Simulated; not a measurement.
# Relaxation around P on the S site in ZnS

P on the S site in ZnS, a crystal with space group F4̄3m: charge state +1, in a supercell of 54 atoms whose total spin moment was set to 2 μB. The atoms were relaxed with r²SCAN.

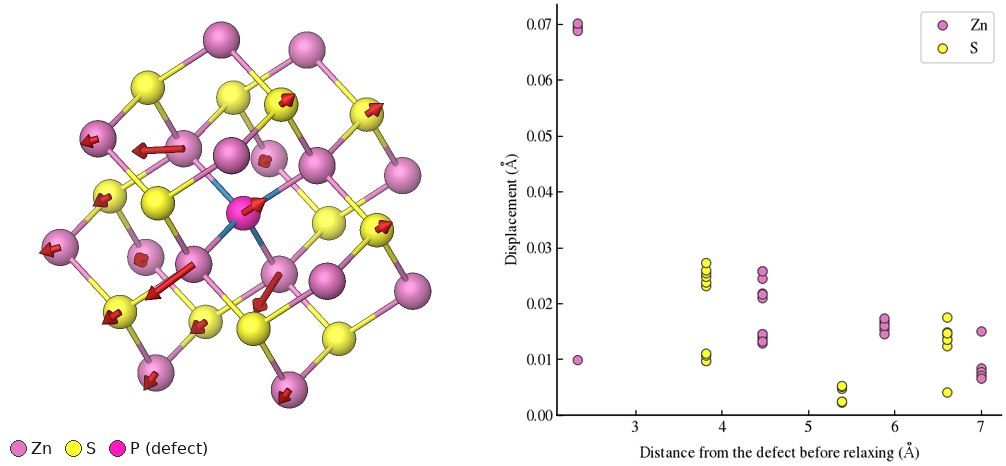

Left: the surroundings of the defect before relaxing, with arrows 21 times as long as the displacements. Right: how far each other atom moves.

The nearest neighbours of the P atom are four Zn. Some of them move toward it and others away: Zn from 2.33 Å to 2.29–2.40 Å. The largest displacement of another atom is 0.07 Å; beyond 5.7 Å, half the shortest distance between a defect and its periodic image, no atom moves by more than 0.02 Å.

Cost of the run (relaxation of atoms, r2SCAN, spin-polarised, Zn27PS26, 54 atoms, charge +1, k-mesh 1×1×1, cutoff 500 eV): 8.6 min of wall time on 4 threads of Arm Neoverse V1, shared host.
